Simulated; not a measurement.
# SiO2 (P3_221): O_i (6-fold void), q = 0, part 2 of 2

Aim: the structure, spin and electronic states of O_i (6-fold void) in SiO2 (P3_221) with charge 0. The model is a cell of 72 host atoms with 1 O put in.

Plane-wave PAW DFT, PBEsol; relaxation and single points of a defect supercell.

So far: The starting structure; Relaxation, PBEsol.

### Step 2. Relaxation, PBEsol (continued)

Level of this step: plane-wave PAW DFT, PBEsol; relaxation of all atoms of a defect supercell; PAW set soft_1.

The steps of the relaxation:

```
step  energy less that of the first step (eV)  largest force component (eV/Å)
   1                                   0.0000                          4.0827
   2                                  -2.1609                          2.6830
   3                                  -3.6167                          0.6117
   4                                  -3.7022                          0.5866
   5                                  -3.7259                          0.2260
   6                                  -3.7197                          0.6177
   7                                  -3.7477                          0.1208
   8                                  -3.7511                          0.0384
   9                                  -3.7516                          0.0437
  10                                  -3.7519                          0.0464
  11                                  -3.7520                          0.0381
  12                                  -3.7523                          0.0163
  13                                  -3.7523                          0.0163
```

Relaxation step 6 was tried and not accepted.

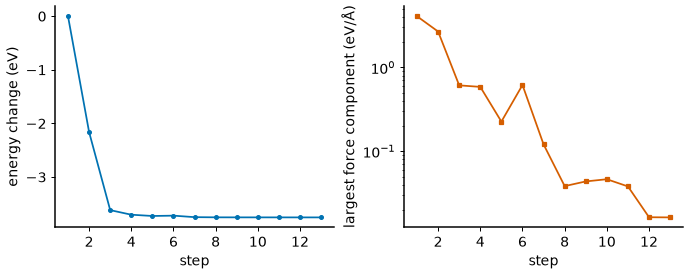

Energy and largest force along the relaxation.

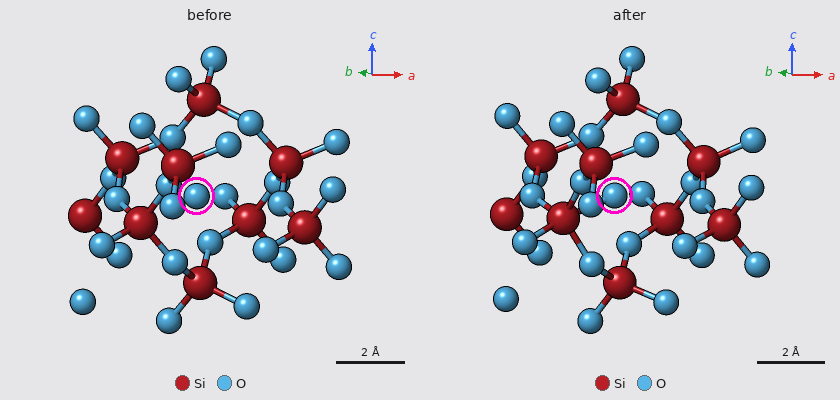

Before and after: the atoms that start within 5 Å of the centre. O73, which moves most, is ringed if it is among them. Bonds to atoms that aren't drawn are left out.

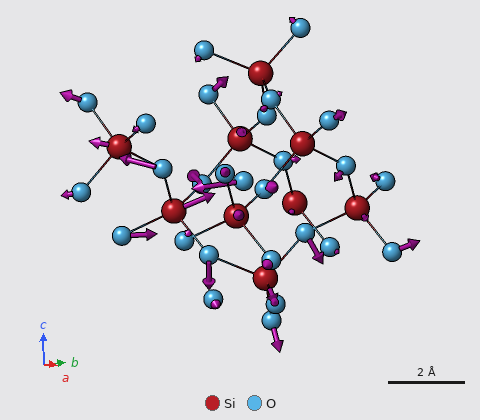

Displacements in the relaxation from the typed sites near the centre, exaggerated, the mean shift taken out; the longest in the cell stands for 0.25 Å. Bonds to atoms that aren't drawn are left out.

The atoms that moved most (Å, from the sites as typed, ahead of the random displacement, the mean shift of all atoms taken out):

| atom | dx | dy | dz | length |
| --- | --- | --- | --- | --- |
| O73 | 0.010 | -0.249 | -0.026 | 0.251 |
| O23 | -0.154 | -0.147 | 0.051 | 0.218 |
| Si3 | 0.039 | 0.162 | 0.066 | 0.179 |
| O9 | -0.088 | 0.028 | -0.150 | 0.176 |
| O7 | -0.165 | 0.007 | 0.044 | 0.171 |
| O40 | -0.012 | 0.079 | -0.132 | 0.154 |
| O22 | 0.036 | 0.139 | 0.004 | 0.144 |
| O8 | 0.047 | 0.016 | -0.128 | 0.137 |

The largest force component ends at 0.0163 eV/Å, within the tolerance of 0.02 eV/Å. The energy fell by 3.75 eV, counted from the randomly displaced start.

Neighbours of O73 at the end:

```csv
atom,distance (Å)
Si3,1.870
O23,2.150
O9,2.225
O17,2.369
O40,2.509
O7,2.520
O43,2.716
O51,2.767
Si37,2.783
```

### Step 3. Single point on the relaxed structure

The relaxed structure is kept and the sampling changed to a 2×2×2 shifted mesh. This run also reports how far each state near the gap is spread, and the spin density at the nuclei.

The sampling is now a 2×2×2 shifted mesh.

Input file q0_M2.point/input.yaml:

```yaml
crystal:
  checkpoint: "../q0_M2.relax.run"
  host: checkpoint
basis:
  ecutwfc: 420
  xc_grid: 2
hamiltonian:
  xc: pbesol
  pseudopotentials: { kind: paw, paw: { folder: soft_1 }, xc_functional: pbe }
kpoints:
  mp_grid: { grid: [2, 2, 2], shift: [0.5, 0.5, 0.5] }
magnetization:
  spin_polarized: true
  initial_magnetization: 2
  spin_locking: { lock_magnetization: hard }
scf:
  occupations: { method: fermi_dirac, width: 0.01 }
  max_iter: 100
output:
  forces: true
  eigenvalues: true
  charged_corrections:
    epsilon: [2.49, 2.49, 2.52]
    static_epsilon: [4.63, 4.63, 4.85]
    defect_position: [0.462931, 0.173328, 0.405135]
  eigenstates: { localisation: true }
  populations: true
  efg: {}
  band_densities: [{ bands: [v1, v1] }, { bands: [c1, c1] }]
  write_density: true
  write_potential: true
  volumetric_format: npy
checkpoint:
  read: "../q0_M2.relax.run"
  write: "../q0_M2.point.run"
  compress: false
  write_wavefunctions: false
  write_every: 100000
```

Command:

```console
$ dft run input.yaml --threads 4 --pin off --max-ram 7536MiB --backend cpu --events-out ev --progress --plain --runs-dir out
```

Numbers of over 12 decimals in the logs are rounded to 6 here.

Output:

```text
[...]
crystal.checkpoint: the structure is that of <dir>, a `relax` run, at its step 13: its result, under pbesol at a charge of 0 e; 73 atoms read, 0 with a starting moment; crystal.structure_sha256 for this input is
[...]
Crystal: 73 atoms, lattice volume = 923.038 Å³
Basis set: ecut = 420 eV, 18049 PW (Γ), exchange–correlation on 144×144×150 points (8 copies of the dense FFT grid, shifted against one another)
Bands: 269, of which v1, the nominal top of the filled ones, is band 195 counted from 1 (194 counted from 0)
Symmetry: 1 space group operations
[...]
k-points: 4 of 8 (time reversal used)
[...]
Starting moments: Σ|m| = 2 μB on 73 of 73 sites; this step starts from the density that it was given
[...]
SCF iter   6: F=-42473.937245 eV  HF=-42473.937245 eV  |F-HF|=3.55e-8  |Δ(HF+E_count)|=   3.96e-8  Δρ=1.71e-6 (↑1.02e-6 ↓1.71e-6)  dr2=5.45e-8  dr2_m=2.96e-9  M=2.000 μB ∫|m|=2.110 μB  ethr=2.56e-11  ⟨swp⟩=12.1  Hψ=14710  notcnv=0
SCF 1 converged in 6 iterations: F = -42473.937245 eV  dr2 = 5.45e-8
[...]
SCF converged after 6 iterations
Stability checked in part: among states of this total moment the steps that led to this state did not find it unstable. No probe was made; neither looks for a lower state of another moment (fixed_total_moment; see scf.lower_state_search)
Magnetization: 2.0000 μB (196.0000 up, 194.0000 down)
Absolute magnetization: 2.1108 μB (∫|ρ↑−ρ↓|, with the PAW one-centre terms)
[...]
Per-site moments (μB) at R_I (Å): [(2.1426000561322568e-7, 0.668379), (5.242207423696495e-6, 0.667024), (-0.00527979, 0.676979), [... 70 left out ...]
Free energy (F): -42473.937245 eV
[...]
Internal energy: -42473.937245 eV  (E = F + TS)
E sigma→0 (E₀):  -42473.937245 eV
Fermi energy:    3.236771 (↑ 5.502386, ↓ 3.236771) eV
[...]
--- Forces (eV/Å), atoms counted from 1 ---
  atom   1  Si    -0.00213292    -0.00054547     0.00910521
  atom   2  Si    -0.00327263    -0.00062487    -0.00201687
  atom   3  Si    -0.02168145    -0.02267315    -0.00357889
  [... 3 atoms left out ...]
  atom   7  O     -0.01424580     0.00983222     0.00998959
  [... 1 atom left out ...]
  atom   9  O      0.02225247     0.01128413    -0.01058903
  [... 7 atoms left out ...]
  atom  17  O      0.00035204    -0.00426441     0.00086704
  [... 5 atoms left out ...]
  atom  23  O      0.00744635     0.00622692     0.00798965
  [... 13 atoms left out ...]
  atom  37  Si    -0.00429387     0.00264140    -0.00540160
  [... 2 atoms left out ...]
  atom  40  O     -0.01515819    -0.00360803    -0.00352752
  [... 2 atoms left out ...]
  atom  43  O      0.00045501    -0.00859078    -0.00134549
  [... 7 atoms left out ...]
  atom  51  O      0.00416757    -0.00499607    -0.01060282
  [... 21 atoms left out ...]
  atom  73  O      0.01188548    -0.00532666     0.00453378
  max |Σ_I F_I| component: 2.01e-5 eV/Å
--- PAW observables at the nuclei: V_zz in 10²¹ V/m², potentials from the cell's mean, atoms counted from 1 ---
  [... 4 lines on atoms farther from the defect left out ...]
  atom   3  Si V_zz =    -1.013577   η = 0.4608   by run symmetry: allowed
            electrostatic potential = -1354.421435 V   contact ρ = 12816.750325 e/Å³   contact ρ_s (e/Å³): all electrons -0.246093, valence -0.252309
  [... 6 lines on atoms farther from the defect left out ...]
  atom   7  O  V_zz =    +8.634131   η = 0.2230   by run symmetry: allowed
[...]
atom   9  O  V_zz =    +7.227590   η = 0.5626   by run symmetry: allowed
[...]
atom  17  O  V_zz =    +8.697264   η = 0.2304   by run symmetry: allowed
[...]
atom  23  O  V_zz =    +8.116926   η = 0.5528   by run symmetry: allowed
[...]
atom  37  Si V_zz =    -0.957884   η = 0.3431   by run symmetry: allowed
[...]
atom  40  O  V_zz =    +9.155509   η = 0.1620   by run symmetry: allowed
[...]
atom  43  O  V_zz =    +9.699796   η = 0.0677   by run symmetry: allowed
[...]
atom  51  O  V_zz =    +9.505054   η = 0.2235   by run symmetry: allowed
[...]
atom  73  O  V_zz =   -17.648370   η = 0.0498   by run symmetry: allowed
[...]
--- Band table (eV; the first three rows and the last of 8) ---
[...]
[... further k-points left out ...]
--- Löwdin populations: 73 sites ---
  site symbol       q [e]    m [muB]
     0     Si      2.2945    -0.0000
     1     Si      2.2969    -0.0002
     2     Si      2.3365    -0.0287
  [... 3 atoms left out ...]
     6      O      6.7314     0.0086
  [... 1 atom left out ...]
     8      O      6.6674     0.1841
  [... 7 atoms left out ...]
    16      O      6.6965     0.1042
  [... 5 atoms left out ...]
    22      O      6.6659     0.2011
  [... 13 atoms left out ...]
    36     Si      2.3053    -0.0078
  [... 2 atoms left out ...]
    39      O      6.7178     0.0514
  [... 2 atoms left out ...]
    42      O      6.7373     0.0064
  [... 7 atoms left out ...]
    50      O      6.7356     0.0066
  [... 21 atoms left out ...]
    72      O      6.1899     1.4416
  spilling = 0.013632 (of n_electrons = 390.000000)
--- Band densities, each state counted as filled ---
  window                                       electrons  max residual (eV)  cut levels
  bands: [v1, v1]                    1.000000 + 1.000000             4.5e-4           0
  bands: [c1, c1]                    1.000000 + 1.000000             3.5e-4           0
```

Run time: 3 min. Hardware: 4 threads of Arm Neoverse V1, shared host; peak memory 4.8 GiB.

Under PBEsol at a 2×2×2 shifted mesh the largest force component on this structure is 0.03 eV/Å.

States next to the filling edge at the first k-point, on the run's own zero (eigenstates.tsv). The participation number counts the atoms that a state is spread over, of 73; bands count from 0.

```
spin  band  energy (eV)  occupation  participation  largest share on  share
down   188        2.217        1.00           43.3               O53   0.04
down   189        2.253        1.00           37.7               O53   0.05
down   190        2.286        1.00           38.5               O58   0.06
down   191        2.321        1.00           22.2               O22   0.12
down   192        2.365        1.00           10.0               O22   0.25
down   193        2.594        1.00            4.6               O73   0.42
down   194        3.872        0.00            2.2               O73   0.65
down   195        4.045        0.00            2.2               O73   0.66
down   196        8.940        0.00           68.6               O69   0.02
down   197        9.586        0.00           50.9               O67   0.03
down   198        9.652        0.00           50.3               O31   0.04
  up   190        2.216        1.00           39.4               O18   0.05
  up   191        2.238        1.00           31.6                O9   0.07
  up   192        2.258        1.00           40.0               O73   0.05
  up   193        2.297        1.00           41.8               O58   0.05
  up   194        2.335        1.00           22.7               O24   0.11
  up   195        2.496        1.00            8.3               O22   0.27
  up   196        8.928        0.00           68.8               O69   0.02
  up   197        9.580        0.00           51.3               O67   0.03
  up   198        9.635        0.00           51.0               O31   0.04
  up   199        9.798        0.00           64.2               O49   0.03
  up   200       10.222        0.00           61.7               O54   0.03
```

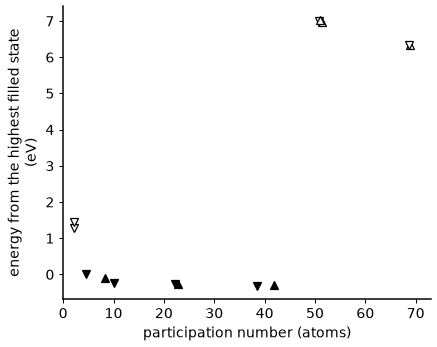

States next to the filling edge at the first k-point: energy against spread. Filled marks are occupied, open marks empty; triangles up and down are the spins.

Under PBEsol at the first k-point of a 2×2×2 shifted mesh, the highest filled state is spin down, spread over 5 of 73 atoms, and the lowest empty one, 1.28 eV above it, is spin down, spread over 2 of 73 atoms.

Valence electrons by atom (Löwdin), nearest atoms first, with the excess over far atoms of the same element, which can also hold differences between inequivalent host sites (the log counts sites from 0):

```csv
atom,distance from the centre (Å),electrons,excess
O73,0.25,6.190,-0.551
Si3,2.02,2.337,0.040
O17,2.22,6.697,-0.045
O9,2.32,6.667,-0.074
O40,2.33,6.718,-0.023
O23,2.38,6.666,-0.075
O7,2.53,6.731,-0.010
O51,2.72,6.736,-0.006
```

The largest moments in the atoms' spheres: O73 1.21, O23 0.16, O9 0.15, O17 0.09, O40 0.04, O22 0.01 μB.

Contact couplings A = (2/3) μ0 ge μB gN μN ρs / (2S h), for each element's most abundant magnetic isotope:

| atom | isotope | distance from the centre (Å) | contact spin density (e/Å³) | A (MHz) |
| --- | --- | --- | --- | --- |
| O23 | 17O | 2.38 | 0.606 | -27.2 |
| Si3 | 29Si | 2.02 | -0.246 | 16.2 |
| O73 | 17O | 0.25 | 0.304 | -13.6 |
| O17 | 17O | 2.22 | 0.213 | -9.6 |
| O40 | 17O | 2.33 | 0.107 | -4.8 |
| O9 | 17O | 2.32 | 0.0413 | -1.9 |
| O7 | 17O | 2.53 | -0.0358 | 1.6 |
| Si37 | 29Si | 2.75 | -0.0229 | 1.5 |
| Si46 | 29Si | 2.91 | -0.0217 | 1.4 |
| O25 | 17O | 4.69 | 0.0297 | -1.3 |

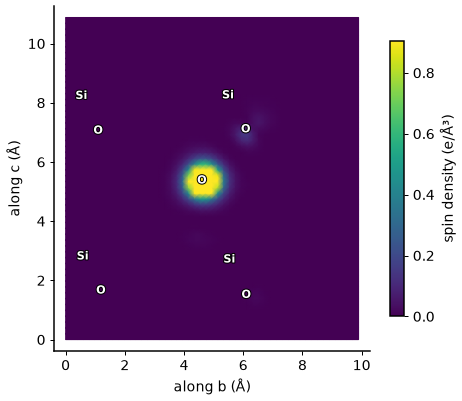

Spin density in the bc plane at fractional x = 0.463, through the centre, with atoms of O and Si within 0.45 Å of it.

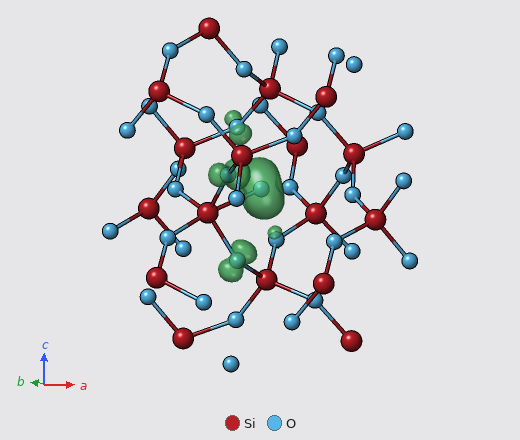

Surface of spin density = 0.11 e/Å³, which holds about 70 % of the integral of its size. Atoms within 5.5 Å of the centre are drawn. Bonds to atoms that aren't drawn are left out.

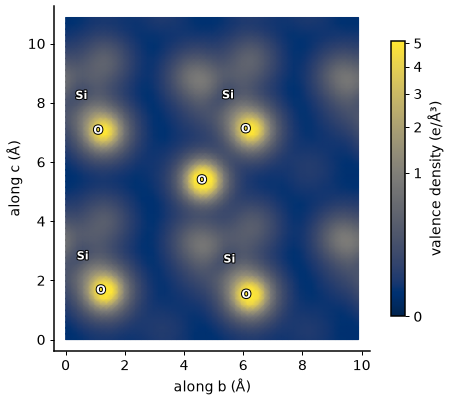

Valence density in the bc plane at fractional x = 0.463, through the centre, with atoms of O and Si within 0.45 Å of it. It is the smooth field of the valence electrons, not physical close to the nuclei. The colour scale is stretched toward low values.

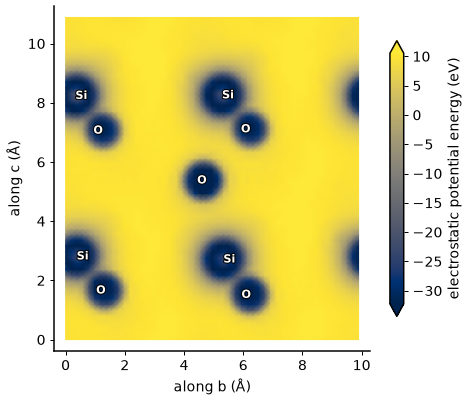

Electrostatic potential energy in the bc plane at fractional x = 0.463, through the centre, with atoms of O and Si within 0.45 Å of it. With pseudopotentials it is smooth inside the atoms' cores, unlike the true potential.

### Step 4. Results

```
charge                                                                 : 0
total moment                                                           : 2.00 μB, locked in the input
energy over the lowest state of this charge, uncorrected               : 1.40 eV
energy gained in the first finished relaxation of this state as set up : 3.75 eV, from the start as set up
largest displacement from the places given at the start                : 0.25 Å
neighbours of O73                                                      : Si 1.87, O 2.15, O 2.22, O 2.37, O 2.51, O 2.52 Å
highest filled state at the first k-point                              : spin down, spread over 5 of 73 atoms
lowest empty state at the first k-point                                : 1.28 eV above it, spin down, spread over 2 of 73 atoms
largest moment in an atom's sphere                                     : 1.21 μB on O73
largest contact hyperfine coupling                                     : -27 MHz (17O, O23)
```

At charge 0 the cell relaxes by 3.75 eV from its start (a figure that depends in part on that start) in its first finished relaxation; after the last one (PBEsol) atoms stand up to 0.25 Å from the places given at the start; at the first k-point the highest filled state is spread over 5 of 73 atoms and the lowest empty one lies 1.28 eV above it. Another run of this charge, with another spin or start, lies 1.40 eV lower under PBEsol at a 2×2×2 shifted mesh, so this is not the ground state. The energy fell by 3.752 eV from the randomly displaced start; against the sites as typed, O73 ends farthest off, by 0.25 Å, once the mean shift is taken out. Limits: PBEsol makes the gap too small and tends to spread out bound carriers.

[Logs are printed without paths, hosts, clocks, repeated set-up lines and the standing remarks that a program may print on its own settings, such as how far it seeks lower states.]

[Hosts, paths, dates, database ids (printed as entryN), source tags and the programs' standing remarks are cut or masked in the printed files.]

[A defect's name tells the site on which it was built; relaxed atoms can leave that site.]

[For some hosts the program warned that the k-mesh of the response run may be too coarse for force constants and the static dielectric constant; such warnings are not shown here.]
